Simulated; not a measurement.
# Lattice dynamics of Be (P6_3/mmc, 2 atoms in the cell)

Wanted: phonon frequencies of Be (P6_3/mmc, 2 atoms in the cell) and what follows from them.

Program: an electronic-structure code. Level of theory: DFT PBEsol, scalar-relativistic, plane waves, PAW. Results are calculated unless marked as measured.

**What experiment says.**

For Be, hexagonal close-packed (crystalline beryllium, reference value from earlier work), “D retention and material defects probed using Raman microscopy in JET limiter samples and beryllium-based synthesized samples” (2021, arxiv:2109.15077) quotes earlier work: Raman mode (E2g) 455 cm⁻¹ [literature value quoted in the methods section; measurement temperature and sample not …].

Report form: the programs' logs are mostly left out.

## Step 1: Starting point

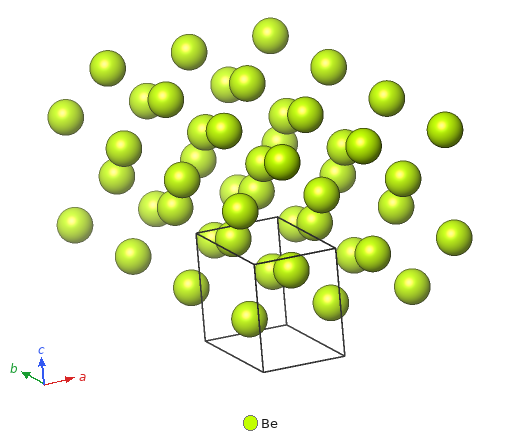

The starting structure, seen from a free direction (beryllium green). 3×4×2 cells are drawn.

## Step 2: Relaxation

Harmonic phonons are second derivatives at a point where the forces vanish, and they are wanted at zero stress, so atoms and cell are relaxed first.

File input.yaml:

```yaml
crystal:
  lattice:
    - [2.2853, 0.0, 0.0]
    - [-1.14265, 1.9791278553, 0.0]
    - [0.0, 0.0, 3.5842]
  atoms:
    - { symbol: Be, position: [0.3333333333, 0.6666666667, 0.25] }
    - { symbol: Be, position: [0.6666666667, 0.3333333333, 0.75] }
kpoints:
  mp_grid: { grid: [21, 21, 12] }
hamiltonian:
  xc: pbesol
scf:
  occupations: { method: gaussian, width: 0.1 }
output:
  forces: true
  stress: true
  eigenvalues: true
relax:
  adjacent_minimum: "off"
  f_tol: 0.005
  max_steps: 80
  cell: { stress_tol: 0.05 }
```

The run is started by

```console
> dft run input.yaml --threads 4 --pin off --max-ram 7168MiB --backend cpu --events-out ev --progress --plain --runs-dir out
```

The job ended after 4.1 s (4 threads of Arm Neoverse V1, shared host; peak memory 0.34 GiB).

The steps of the relaxation:

| step | energy less that of the first step (eV) | largest force component (eV/Å) | pressure (GPa) | volume (Å³) |
| --- | --- | --- | --- | --- |
| 1 | 0.0000 | 0.0000 | -3.92 | 16.21 |
| 2 | -0.0059 | 0.0000 | -1.72 | 15.90 |
| 3 | -0.0072 | 0.0000 | 0.14 | 15.66 |
| 4 | -0.0072 | 0.0000 | 0.00 | 15.67 |
| 5 | -0.0072 | 0.0000 | 0.00 | 15.67 |
| 6* | -0.0071 | 0.0000 | -0.01 | 15.67 |

Relaxation steps marked * repeat the geometry before them on a plane-wave basis chosen anew for their cell, so energy and pressure can jump there.

Forces are held to the 24 operations that the run works with; a distortion that breaks them can't arise in this run.

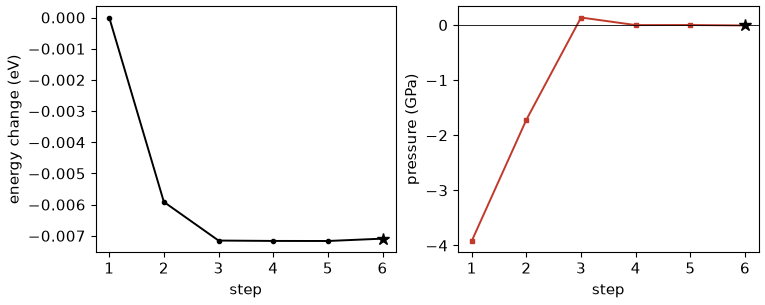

Energy and pressure along the relaxation. Stars mark steps on a basis chosen anew.

| conventional cell, symmetrised | before | after | change |
| --- | --- | --- | --- |
| a (Å) | 2.285 | 2.255 | -1.3 % |
| b (Å) | 2.285 | 2.255 | -1.3 % |
| c (Å) | 3.584 | 3.558 | -0.7 % |
| volume (Å³/atom) | 8.11 | 7.84 | -3.3 % |

The relaxed structure:

```xyz
2
Lattice="2.2551 0.0000 0.0000 -1.1275 1.9529 0.0000 0.0000 0.0000 3.5583" Properties=species:S:1:pos:R:3 pbc="T T T"
Be    0.0000    1.3020    0.8896
Be    1.1275    0.6510    2.6688
```

This step gave:

```
pressure          : -0.008186 GPa
volume per atom   : 7.836 Å³
gap on the k-mesh : 0 eV
```

In this step the volume went from 8.11 to 7.84 Å³/atom.

## Step 3: Tight relaxation

Phonons need a cell at rest on their own settings, so the relaxation is repeated with tight tolerances on forces and stress, using the mesh and the filling of the phonon run that follows.

File input.yaml:

```yaml
crystal:
  lattice:
    - [2.2550681473, 0.0, 0.0]
    - [-1.1275340737, 1.9529463028, 0.0]
    - [0.0, 0.0, 3.5583492325]
  atoms:
    - { symbol: Be, position: [0.3333333333, 0.6666666667, 0.25] }
    - { symbol: Be, position: [0.6666666667, 0.3333333333, 0.75] }
kpoints:
  mp_grid: { grid: [24, 24, 12] }
hamiltonian:
  xc: pbesol
scf:
  occupations: { method: methfessel_paxton, width: 0.2 }
output:
  forces: true
  stress: true
  eigenvalues: true
relax:
  adjacent_minimum: "off"
  f_tol: 0.001
  max_steps: 60
  cell: { stress_tol: 0.01 }
```

Run time: 3.7 s. Hardware: 4 threads; peak memory 0.35 GiB; 13 s of CPU time.

The steps of the relaxation:

| step | energy less that of the first step (eV) | largest force component (eV/Å) | pressure (GPa) | volume (Å³) |
| --- | --- | --- | --- | --- |
| 1 | 0.0000 | 0.0000 | 0.01 | 15.67 |
| 2 | -0.0001 | 0.0000 | 0.01 | 15.67 |
| 3 | -0.0001 | 0.0000 | 0.01 | 15.68 |
| 4* | -0.0001 | 0.0000 | 0.01 | 15.68 |

Relaxation steps marked * repeat the geometry before them on a plane-wave basis chosen anew for their cell, so energy and pressure can jump there.

The run keeps the 24 symmetry operations that it works with, so distortions that break them were not tested.

| conventional cell, symmetrised | before | after | change |
| --- | --- | --- | --- |
| a (Å) | 2.255 | 2.257 | +0.1 % |
| b (Å) | 2.255 | 2.257 | +0.1 % |
| c (Å) | 3.558 | 3.553 | -0.1 % |
| volume (Å³/atom) | 7.84 | 7.84 | +0.0 % |

Final coordinates:

```cif
data_structure
_symmetry_space_group_name_H-M 'P 1'
_symmetry_Int_Tables_number 1
_cell_length_a 2.2571
_cell_length_b 2.2571
_cell_length_c 3.5530
_cell_angle_alpha 90.000
_cell_angle_beta 90.000
_cell_angle_gamma 120.000
_cell_volume 15.68
loop_
_atom_site_label
_atom_site_type_symbol
_atom_site_fract_x
_atom_site_fract_y
_atom_site_fract_z
_atom_site_occupancy
Be1 Be 0.33333 0.66667 0.25000 1
Be2 Be 0.66667 0.33333 0.75000 1
```

This step gave:

```yaml
pressure: 0.005634 GPa
volume_per_atom: 7.838 Å³
```

The forces vanish by symmetry and the pressure is 0.006 GPa, within the tolerances set. The cell now holds 7.84 Å³/atom.

## Step 4: Zone-centre response

The zone centre comes first: it holds the modes that light can see, as far as symmetry allows. No field response is asked, since the mesh shows no gap.

input.yaml, the sections that differ from step 3:

```yaml
crystal:
  lattice:
    - [2.2570630982, 0.0, 0.0]
    - [-1.1285315491, 1.954673981, 0.0]
    - [0.0, 0.0, 3.5530460613]
  atoms:
    - { symbol: Be, position: [0.3333333333, 0.6666666667, 0.25] }
    - { symbol: Be, position: [0.6666666667, 0.3333333333, 0.75] }
output:
  eigenvalues: true
phonons:
  method: dfpt
# kpoints, hamiltonian, scf: as in step 3
# relax: removed
```

It took 5.8 s on 4 threads; peak memory 0.59 GiB.

Numbers from this step:

```
sum-rule residual before enforcement                    : 1.88e-4 eV/Å²
point group                                             : 6/mmm
highest optical mode at the zone centre (no LO-TO term) : 701.8 cm⁻¹
lowest optical zone-centre mode                         : 465.9 cm⁻¹
```

Patterns of degenerate modes are one choice out of their space. Modes at Γ:

| mode | frequency (cm⁻¹) | symmetry |
| --- | --- | --- |
| 1 | 0.0 | acoustic |
| 2 | 0.0 | acoustic |
| 3 | 0.0 | acoustic |
| 4 | 465.9 | E2g |
| 5 | 465.9 | E2g |
| 6 | 701.8 | B1g |

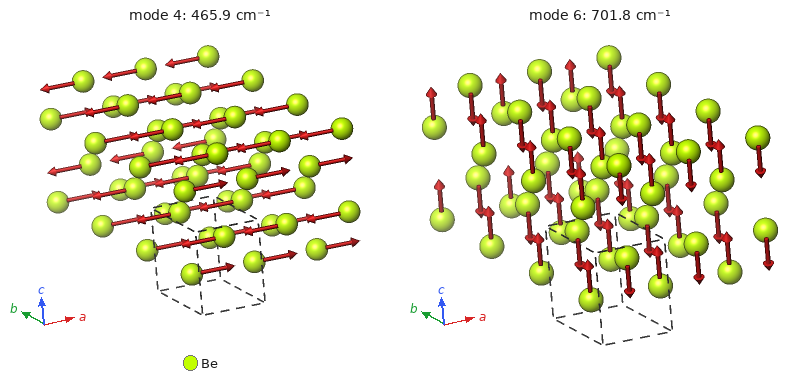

Displacement patterns of modes 4 and 6 at Γ; arrows are exaggerated. 3×4×2 cells are drawn.

Before it was imposed, the acoustic sum rule was missed by 1.9e-4 eV/Å². Small misses are needed for a sound result but don't prove that mesh and cutoff are converged. The lowest optical mode is real, 466 cm⁻¹.

## Step 5: Phonons on a q mesh

Stability and thermal properties need the whole zone. Linear response on a 6×6×4 q mesh gives force constants as far as a supercell of that size would.

input.yaml, the sections that differ from step 4:

```yaml
phonons:
  method: dfpt
  qmesh: [6, 6, 4]
  temperatures: { t_max: 1000, t_step: 50 }
  qpath:
    path:
      - [[0.0, 0.0, 0.0], [0.5, 0.0, 0.0], [0.33333333, 0.33333333, 0.0], [0.0, 0.0, 0.0], [0.0, 0.0, 0.5], [0.5, 0.0, 0.5], [0.33333333, 0.33333333, 0.5], [0.0, 0.0, 0.5]]
      - [[0.5, 0.0, 0.5], [0.5, 0.0, 0.0]]
      - [[0.33333333, 0.33333333, 0.5], [0.33333333, 0.33333333, 0.0]]
    npoints: 10
# crystal, kpoints, hamiltonian, scf, output: as in step 4
```

It took 3.1 min on 4 threads; peak memory 1.8 GiB.

This step gave:

| Property | Result |
| --- | --- |
| sum-rule residual before enforcement | 1.87e-4 eV/Å² |
| lowest frequency on the path | 0 cm⁻¹ |
| highest frequency on the path or at a solved wavevector | 701.8 cm⁻¹ |
| mean frequency | 508.2 cm⁻¹ |
| Debye temperature (second moment) | 967 K |
| logarithmic mean frequency | 493 cm⁻¹ |
| lowest mode on the q mesh (acoustic modes at Γ apart) | 206.2 cm⁻¹ |
| zero-point energy per atom | 94.5 meV |
| heat capacity at 300 K | 15.54 J/(mol atoms K) |
| vibrational entropy at 300 K | 8.989 J/(mol atoms K) |

Frequencies (cm⁻¹) solved at each irreducible wavevector; negative means imaginary. Frequencies by wavevector, by row:

| q in reciprocal lattice units | star | mode 1 | mode 2 | mode 3 | mode 4 | mode 5 | mode 6 |
| --- | --- | --- | --- | --- | --- | --- | --- |
| 0 0 0 | 1 | 0 | 0 | 0 | 465.9 | 465.9 | 701.8 |
| 0 0 0.25 | 2 | 206.2 | 206.2 | 290.2 | 447 | 447 | 644.6 |
| 0 0 -0.5 | 1 | 362 | 362 | 362 | 362 | 507.4 | 507.4 |
| 0 0.1667 0 | 6 | 220.5 | 227 | 317.2 | 494.1 | 511.4 | 684.9 |
| 0 0.1667 0.25 | 12 | 270 | 286.7 | 419.9 | 465.4 | 469.4 | 667.2 |
| 0 0.1667 -0.5 | 6 | 364.2 | 364.2 | 377.9 | 377.9 | 589.1 | 589.1 |
| 0 0.3333 0 | 6 | 353.3 | 366.7 | 535.5 | 549.9 | 567.6 | 629.3 |
| 0 0.3333 0.25 | 12 | 380.9 | 434.1 | 518.5 | 530 | 556.8 | 665.5 |
| 0 0.3333 -0.5 | 6 | 447.4 | 447.4 | 476.7 | 476.7 | 641.3 | 641.3 |
| 0 -0.5 0 | 3 | 406.9 | 433.1 | 582.9 | 589.1 | 605.5 | 614.4 |
| 0 -0.5 0.25 | 6 | 434.9 | 486.5 | 556.7 | 568.6 | 619.5 | 644.1 |
| 0 -0.5 -0.5 | 3 | 497.4 | 497.4 | 521.2 | 521.2 | 661.1 | 661.1 |
| 0.1667 0.1667 0 | 6 | 312.2 | 331.3 | 464 | 554.4 | 575.9 | 647.8 |
| 0.1667 0.1667 0.25 | 12 | 358.3 | 392.3 | 497.9 | 509.4 | 549.1 | 678.1 |
| 0.1667 0.1667 -0.5 | 6 | 409.9 | 409.9 | 480.7 | 480.7 | 630.4 | 630.4 |
| 0.1667 0.3333 0 | 12 | 422.6 | 430.8 | 521.1 | 587.3 | 599.8 | 634 |
| 0.1667 0.3333 0.25 | 24 | 430.5 | 467.7 | 534.2 | 579.7 | 620.7 | 655.7 |
| 0.1667 0.3333 -0.5 | 12 | 443.2 | 443.2 | 563.6 | 563.6 | 661 | 661 |
| 0.3333 0.3333 0 | 2 | 507.2 | 507.2 | 512.5 | 512.5 | 550.1 | 655.8 |
| 0.3333 0.3333 0.25 | 4 | 454.2 | 454.2 | 559.2 | 605.2 | 605.2 | 631.9 |
| 0.3333 0.3333 -0.5 | 2 | 428.4 | 428.4 | 597.5 | 597.5 | 656.2 | 656.2 |

Interpolated from a 6×6×4 q mesh. The phonon branches at the labelled points (cm⁻¹):

| point | branch 1 | branch 2 | branch 3 | branch 4 | branch 5 | branch 6 |
| --- | --- | --- | --- | --- | --- | --- |
| Γ | 0 | 0 | 0 | 466 | 466 | 702 |
| M | 407 | 433 | 583 | 589 | 606 | 614 |
| K | 507 | 507 | 512 | 512 | 550 | 656 |
| Γ | 0 | 0 | 0 | 466 | 466 | 702 |
| A | 362 | 362 | 362 | 362 | 507 | 507 |
| L | 497 | 497 | 521 | 521 | 661 | 661 |
| H | 428 | 428 | 598 | 598 | 656 | 656 |
| A | 362 | 362 | 362 | 362 | 507 | 507 |
| jump to L | 497 | 497 | 521 | 521 | 661 | 661 |
| M | 407 | 433 | 583 | 589 | 606 | 614 |
| jump to H | 428 | 428 | 598 | 598 | 656 | 656 |
| K | 507 | 507 | 512 | 512 | 550 | 656 |

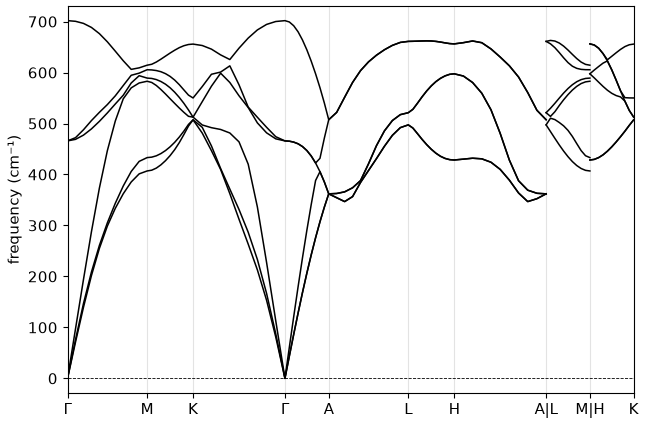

Phonon branches along the path.

The phonon density of states has structure finer than the step of the table below, so its rows give means over 50 cm⁻¹, whole bins alone (the curve runs from 5 to 705 cm⁻¹). Peaks (cm⁻¹: height): 435.0: 0.0305, 525.0: 0.0204, 665.0: 0.0260.

Tetrahedra on a 36×36×20 mesh, mean over bins of 10 cm-1. Interpolated from a 6×6×4 q mesh. Phonon density of states against wavenumber; means over each step:

| wavenumber (cm⁻¹) | phonon density of states (1/cm⁻¹/cell) |
| --- | --- |
| 50 | 4.6e-5 |
| 100 | 2.1e-4 |
| 150 | 5.2e-4 |
| 200 | 0.00109 |
| 250 | 0.00208 |
| 300 | 0.00364 |
| 350 | 0.00617 |
| 400 | 0.0123 |
| 450 | 0.0207 |
| 500 | 0.0163 |
| 550 | 0.0180 |
| 600 | 0.0164 |
| 650 | 0.0202 |

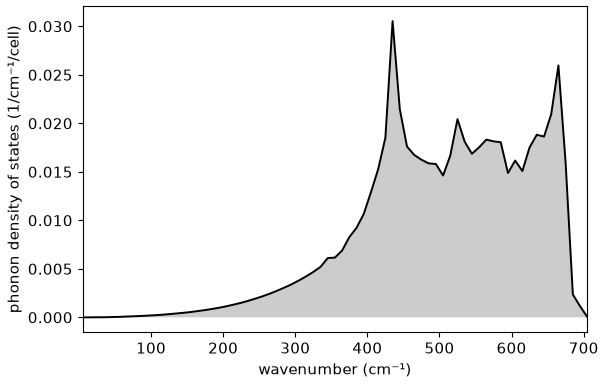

Phonon density of states, plotted against wavenumber.

Second derivatives of the energy by pair, one row for each kind of neighbour of each atom listed. Each entry sums the pair over the periodic images of the supercell that the q mesh stands for, and in a polar crystal it holds the long-range dipole part too. Force constants by pair, by row:

| atom | neighbour | distance (Å) | third of the trace (eV/Å²) | along the pair's line (eV/Å²) |
| --- | --- | --- | --- | --- |
| Be1 | itself | 0 | 8.982 | – |
| Be1 | Be | 2.203 | -0.7526 | -1.958 |
| Be1 | Be | 2.257 | -0.5616 | -1.346 |
| Be1 | Be | 3.154 | 0.0206 | -0.0048 |
| Be1 | Be | 3.553 | -0.1728 | -0.5747 |
| Be1 | Be | 3.879 | -0.0521 | -0.2012 |
| Be1 | Be | 3.909 | -0.0392 | -0.1506 |
| Be1 | Be | 4.209 | 0.0166 | 0.1032 |
| Be1 | Be | 4.514 | 0.0082 | 0.1198 |
| Be2 | itself | 0 | 8.982 | – |
| Be2 | Be | 2.203 | -0.7526 | -1.958 |
| Be2 | Be | 2.257 | -0.5616 | -1.346 |
| Be2 | Be | 3.154 | 0.0206 | -0.0048 |
| Be2 | Be | 3.553 | -0.1728 | -0.5747 |
| Be2 | Be | 3.879 | -0.0521 | -0.2012 |
| Be2 | Be | 3.909 | -0.0392 | -0.1506 |
| Be2 | Be | 4.209 | 0.0166 | 0.1032 |
| Be2 | Be | 4.514 | 0.0082 | 0.1198 |

Harmonic thermodynamic functions per atom, from the density of states. Interpolated from a 6×6×4 q mesh. Thermodynamic functions, by row:

| T (K) | F_vib (meV/atom) | S (J/mol-atom/K) | C_V (J/mol-atom/K) |
| --- | --- | --- | --- |
| 0 | 94.5 | 0 | 0 |
| 50 | 94.5 | 0.034 | 0.119 |
| 100 | 94.41 | 0.445 | 1.651 |
| 200 | 92.43 | 3.888 | 9.486 |
| 300 | 85.79 | 8.989 | 15.54 |
| 400 | 73.86 | 13.97 | 18.91 |
| 500 | 57.03 | 18.41 | 20.82 |
| 600 | 35.88 | 22.32 | 21.98 |
| 700 | 10.92 | 25.77 | 22.71 |
| 800 | -17.4 | 28.83 | 23.21 |
| 900 | -48.74 | 31.59 | 23.56 |
| 1000 | -82.8 | 34.09 | 23.81 |

Harmonic mean-square displacement, third of the trace. Interpolated from a 6×6×4 q mesh. Mean square displacements, by row:

| T (K) | Be1 U_eq (Å²) | Be2 U_eq (Å²) |
| --- | --- | --- |
| 0 | 0.00395 | 0.00395 |
| 100 | 0.00403 | 0.00403 |
| 300 | 0.00531 | 0.00531 |
| 600 | 0.00862 | 0.00862 |

Symmetry leaves 21 wavevectors to solve. The lowest mode among them, the acoustic zeros apart, lies at q = (0, 0, 0.25) and is real, 206 cm⁻¹.

## Step 6: Finite displacements in a supercell

Finite displacements in a 2×2×2 supercell give force constants from forces alone. They are exact at the wavevectors that the supercell holds, where they check the linear-response result.

input.yaml: that of step 5 with these lines changed.

```diff
@@ -17,4 +17,4 @@
 phonons:
-  method: dfpt
-  qmesh: [6, 6, 4]
+  method: fd
+  supercell: [2, 2, 2]
   temperatures: { t_max: 1000, t_step: 50 }
```

The job ended after 23 s (4 threads; peak memory 1 GiB).

This step gave:

| Property | Result |
| --- | --- |
| atoms in the supercell | 16 |
| sum-rule residual before enforcement | 1.85e-4 eV/Å² |

At Γ the two methods differ by at most 0.0 cm⁻¹.

## Step 7: What came out

| Property | Result |
| --- | --- |
| space group after relaxation (within 0.01 Å) | P6_3/mmc |
| volume per atom | 7.84 Å³ |
| electronic character | no gap on this mesh |
| highest optical mode at the zone centre (no LO-TO term) | 702 cm⁻¹ |
| lowest optical zone-centre mode | 466 cm⁻¹ |
| lowest mode on the q mesh (acoustic modes at Γ apart) | 206 cm⁻¹ |
| highest frequency on the path or at a solved wavevector | 702 cm⁻¹ |
| zero-point energy per atom | 94.5 meV |
| heat capacity at 300 K | 15.5 J/(mol atoms K) |
| vibrational entropy at 300 K | 8.99 J/(mol atoms K) |
| Debye temperature (second moment) | 967 K |
| imaginary modes on the 6×6×4 q mesh | none |

**Reading.** The structure is a minimum as far as tested: no mode is imaginary at the 21 irreducible wavevectors of the 6×6×4 mesh, and the softest away from the acoustic zeros lies at 206 cm⁻¹. The optical modes at Γ span 466 to 702 cm⁻¹. Finite displacements and linear response differ by 0.0 cm⁻¹ in the highest zone-centre mode. With no gap, or one that is small against the smearing, the frequencies hang on the k mesh and the smearing, most of all near Kohn anomalies. These are harmonic frequencies at zero temperature: anharmonic shifts, linewidths and thermal expansion are left out.

Calculation against experiment:

```
              quantity  measured   PBEsol, PAW
Raman mode, E2g (cm⁻¹)       455  466 (+2.4 %)
```

Measured values from arxiv:2109.15077 (2021).

Verdict: The Raman mode is off by +2.4 %: good agreement. The grades are ours: good and fair within 3 and 7 % for the Raman mode. Zero-point motion and thermal expansion are not in the computed Raman mode.

[Logs are printed without paths, hosts, clocks, repeated set-up lines and the standing remarks that a program may print on its own settings, such as how far it seeks lower states.]

[Hosts, paths, dates, database ids (printed as entryN), source tags and the programs' standing remarks are cut or masked in the printed files.]
